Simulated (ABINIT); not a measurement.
# MgO (P6_3mc): G0W0 with ABINIT, start to end, part 3 of 3

How does a plane-wave GW calculation on MgO (P6_3mc) run from the first input to the gap?

ABINIT 10.8.3; LDA and many-body steps on it, plane waves. Known limits of the many-body steps: not at the basis limit; coarse k mesh.

So far. Step 4 (Empty states on the mesh, 3×3×2 mesh, 164 bands): On this mesh the gap is 3.379 eV. Step 5 (Screening, 3×3×2 mesh, 156 bands, screening to 225.9 eV): Local fields lower ε∞ by 8 %. On a Γ-centred mesh this coarse the value itself is usually too large, while a short band sum pulls it down.

## (6) Self-energy, 3×3×2 mesh, 156 bands, screening to 225.9 eV

The self-energy is evaluated for the states that the input lists, and the levels follow from it, in one-shot runs by the linearised quasiparticle equation.

This step: G0W0 on LDA, plane waves, norm-conserving pseudopotentials.

Contents of run.abi:

```
acell 3*1.0 Angstrom
rprim 
  3.307786986490 0.000000000027 0.000000000000
  -1.653893493269 2.864627560595 0.000000000000
  0.000000000000 0.000000000000 4.982881670000
ntypat 2
znucl 12 8
natom 4
typat 1 1 2 2
xred 
  0.333333333333 0.666666666667 0.002159740000
  0.666666666667 0.333333333333 0.502159740000
  0.333333333333 0.666666666667 0.402440260000
  0.666666666667 0.333333333333 0.902440260000
pp_dirpath "pseudos"
pseudos "Mg.upf, O.upf"
ecut 38
ngkpt 3 3 2
nshiftk 1
shiftk 0 0 0
kptopt 1
chksymbreak 0
istwfk *1
occopt 1
irdwfk 1
optdriver 4
nband 156
gwcalctyp 0
ecutsigx 38
symsigma 1
nkptgw 2
kptgw 
  0.0000000000 0.0000000000 0.0000000000
  0.0000000000 0.0000000000 0.5000000000
bdgw 
  14 18
  13 18
ecuteps 8.3
irdscr 1
ppmodel 1
indata_prefix "in"
outdata_prefix "out"
tmpdata_prefix "tmp"
```

Started as:

```
$ OMP_NUM_THREADS=1 mpirun -n 4 abinit run.abi > log
```

Numbers of over 12 decimals in the logs are rounded to 6 here.

Output:

```text
.Version 10.8.3 of ABINIT. v10.8.2 released Aug 2026.

 Symmetries : space group P6_3 m c (#186); Bravais hP (primitive hexag.)
[... echo of the input left out ...]
== DATASET  1 ==================================================================
-   mpi_nproc: 4, omp_nthreads: 1 (-1 if OMP is not activated)

--- !DatasetInfo
iteration_state: {dtset: 1, }
dimensions: {natom: 4, nkpt: 6, mband: 156, nsppol: 1, nspinor: 1, nspden: 1, mpw: 3588, }
cutoff_energies: {ecut:  38.0, pawecutdg:  -1.0, }
electrons: {nelect:   3.20000000E+01, charge:   0.00000000E+00, occopt:   1.00000000E+00, tsmear:   1.00000000E-02, }

 SIGMA: Calculation of the GW corrections

 Based on a program developped by R.W. Godby, V. Olevano, G. Onida, and L. Reining.
 Incorporated in ABINIT by V. Olevano, G.-M. Rignanese, and M. Torrent.
.Using double precision arithmetic ; gwpc =  8

[... cell and pseudopotentials left out ...]
--------------------------------------------------------------------------------

 ==== K-mesh for the wavefunctions ====
 Number of points in the irreducible wedge :     6
[... list of points left out ...]
 Together with 12 symmetry operations and time-reversal symmetry
 yields    18 points in the full Brillouin Zone.

 ==== Q-mesh for screening function ====
 Number of points in the irreducible wedge :     6
[... list of points left out ...]
 Together with 12 symmetry operations and time-reversal symmetry
 yields    18 points in the full Brillouin Zone.

 vcoul_init : cutoff-mode = AUXILIARY_FUNCTION
 q-points for optical limit:   1
     1)      0.000010    0.000020    0.000030
 setmesh: FFT mesh size selected  =    32x   32x   54
          total number of points  =        55296

 Number of electrons calculated from density =   32.0000; Expected =   32.0000
 average of density, n =  0.100431
 r_s =    1.3346
 omega_plasma =   30.5696 [eV]

 === KS Band Gaps ===
  >>>> For spin  1
   Minimum direct gap =   3.3793 [eV], located at k-point      :   0.0000  0.0000  0.0000
   Fundamental gap    =   3.3793 [eV], Top of valence bands at :   0.0000  0.0000  0.0000
                                       Bottom of conduction at :   0.0000  0.0000  0.0000
 SIGMA fundamental parameters:
 PLASMON POLE MODEL  1
 number of plane-waves for SigmaX                 3549
 number of plane-waves for SigmaC and W            367
 number of plane-waves for wavefunctions          3549
 number of bands                                   156
 number of independent spin polarizations            1
 number of spinorial components                      1
 number of k-points in IBZ                           6
 number of q-points in IBZ                           6
 number of symmetry operations                      12
 number of k-points in BZ                           18
 number of q-points in BZ                           18
 number of frequencies for dSigma/dE                 9
 frequency step for dSigma/dE [eV]                0.25
 number of omega for Sigma on real axis              0
 max omega for Sigma on real axis  [eV]           0.00
 zcut for avoiding poles [eV]                     0.10

 EPSILON^-1 parameters (SCR file):
 dimension of the eps^-1 matrix on file            367
 dimension of the eps^-1 matrix used               367
 number of plane-waves for wavefunctions          3549
 number of bands                                   156
 number of q-points in IBZ                           6
 number of frequencies                               2
 number of real frequencies                          1
 number of imag frequencies                          1

 matrix elements of self-energy operator (all in [eV])

 Perturbative Calculation

--- !SelfEnergy_ee
iteration_state: {dtset: 1, }
kpoint     : [   0.000,    0.000,    0.000, ]
spin       : 1
KS_gap     :    3.379
QP_gap     :    5.679
Delta_QP_KS:    2.300
data: !SigmaeeData |
     Band     E0 <VxcDFT>   SigX SigC(E0)      Z dSigC/dE  Sig(E)    E-E0       E
       14   1.542 -19.106 -24.707   4.062   0.786  -0.272 -20.316  -1.210   0.332
       15   1.542 -19.106 -24.707   4.062   0.786  -0.272 -20.316  -1.210   0.332
       16   1.988 -19.454 -24.889   4.005   0.788  -0.269 -20.581  -1.126   0.862
       17   5.367 -11.254  -6.694  -3.180   0.851  -0.176 -10.081   1.173   6.541
       18  10.323 -11.128  -5.503  -3.833   0.854  -0.171  -9.599   1.529  11.852

--- !SelfEnergy_ee
iteration_state: {dtset: 1, }
kpoint     : [   0.000,    0.000,    0.500, ]
spin       : 1
KS_gap     :    6.495
QP_gap     :    9.115
Delta_QP_KS:    2.620
data: !SigmaeeData |
     Band     E0 <VxcDFT>   SigX SigC(E0)      Z dSigC/dE  Sig(E)    E-E0       E
       13   1.365 -18.976 -24.635   4.089   0.785  -0.274 -20.208  -1.232   0.133
       14   1.365 -18.976 -24.635   4.089   0.785  -0.274 -20.208  -1.232   0.133
       15   1.365 -18.976 -24.635   4.089   0.785  -0.274 -20.208  -1.232   0.133
       16   1.365 -18.976 -24.635   4.089   0.785  -0.274 -20.208  -1.232   0.133
       17   7.860 -13.021  -8.214  -3.151   0.838  -0.193 -11.633   1.388   9.248
       18   7.860 -13.021  -8.214  -3.151   0.838  -0.193 -11.633   1.388   9.248

== END DATASET(S) ==============================================================
================================================================================

 -outvars: echo values of variables after computation  --------
           etotal      0.0000000000E+00
            nband         156
             nkpt           6
          spgroup         186
 [... the other variables as echoed above ...]

 Calculation completed.
```

It took 19 s on 4 MPI ranks of Arm Neoverse V1, shared host; peak memory 0.87 GiB; 75 s of CPU time.

Numbers from this step:

```yaml
g0w0_gap_on_the_points_computed: 5.679 eV
starting_gap_on_the_mesh: 3.379 eV
k_of_the_valence_top: 0, 0, 0
k_of_the_conduction_bottom: 0, 0, 0
z_at_the_valence_top: 0.788
z_at_the_conduction_bottom: 0.851
least_direct_g0w0_gap_on_the_computed_points: 5.679 eV
```

The gap on the mesh goes from 3.38 eV to 5.68 eV, a correction of +2.30 eV.

Limits: finite bands, cutoff and mesh; coarse k mesh. v1 is the top filled band, c1 the lowest empty one. Levels before and after the correction, in eV, zero at the valence-band top of each column:

```
           conduction bottom  valence top
Kohn-Sham               3.38         0.00
     G0W0               5.68         0.00
```

```
             level  energy (eV)
Kohn-Sham  Γ v3-v2       -0.446
Kohn-Sham     Γ v1        0.000
Kohn-Sham     Γ c1        3.379
Kohn-Sham     Γ c2        8.335
     G0W0  Γ v3-v2       -0.530
     G0W0     Γ v1        0.000
     G0W0     Γ c1        5.679
     G0W0     Γ c2       10.990
```

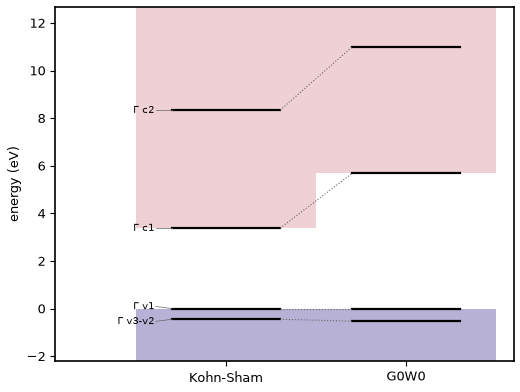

Levels before and after the correction. Shaded: valence and conduction bands.

## (7) Where the time went

Times are wall times on 4 MPI ranks of Arm Neoverse V1, shared host, good to a factor of about two.

```
                          step  time  share  memory (GiB)
                  ground state  18 s   12 %          0.31
bands along the symmetry lines  21 s   14 %          0.36
      empty states on the mesh  64 s   43 %           3.0
                     screening  27 s   18 %          0.78
                   self-energy  19 s   13 %          0.87
```

## (8) Results

```json
{
  "LDA gap": "3.38 eV, direct",
  "G0W0 gap on the mesh": "5.68 eV",
  "GW settings": "3×3×2 mesh, 156 bands, screening to 225.9 eV, Godby-Needs plasmon pole",
  "known limits": "not at the basis limit; coarse k mesh"
}
```

What this shows: G0W0 moves the gap on the mesh from 3.38 eV to 5.68 eV (+2.30 eV), with Z of 0.79 and 0.85 at the edges. Local fields lower the RPA ε∞ on this mesh from 3.42 to 3.16; a Γ-centred mesh this coarse tends to raise both, most where the direct gap is narrow, while a short band sum lowers them. Only 2 of the mesh's irreducible points were corrected, so a valley elsewhere could overtake. The dearest step here is «empty states on the mesh». Bands and cutoff are finite, so the gap is not at the basis limit. The miss can reach some tenths of an eV and take either sign; the mesh is an error of its own. In the G0W0 run levels were corrected at 2 k points alone, so a gap called «on the mesh» is the least over those, and an edge elsewhere would be missed. The 3×3×2 mesh is coarse for this cell, which bears on the long-range parts of exchange and screening.

[Paths, hosts, dates, memory and timing lines, banners, echoed tables and standing remarks are left out of the program output.]

[Logs are printed without paths, hosts, clocks, repeated set-up lines and the standing remarks that a program may print on its own settings, such as how far it seeks lower states.]

[Runs of the session that timed out or met a known fault of the program may be left out.]

[Hosts, paths, dates, database ids (printed as entryN), source tags and the programs' standing remarks are cut or masked in the printed files.]

[G0W0 gaps are taken among the corrected bands and points alone; a level outside them can change the order at an edge.]

[Where the unnamed code stands beside ABINIT at settings called matched, ABINIT's density can come from a denser mesh and the files from another edition; pairs whose starting gaps differed by over 0.03 eV were left out, so agreement reads better than it is.]
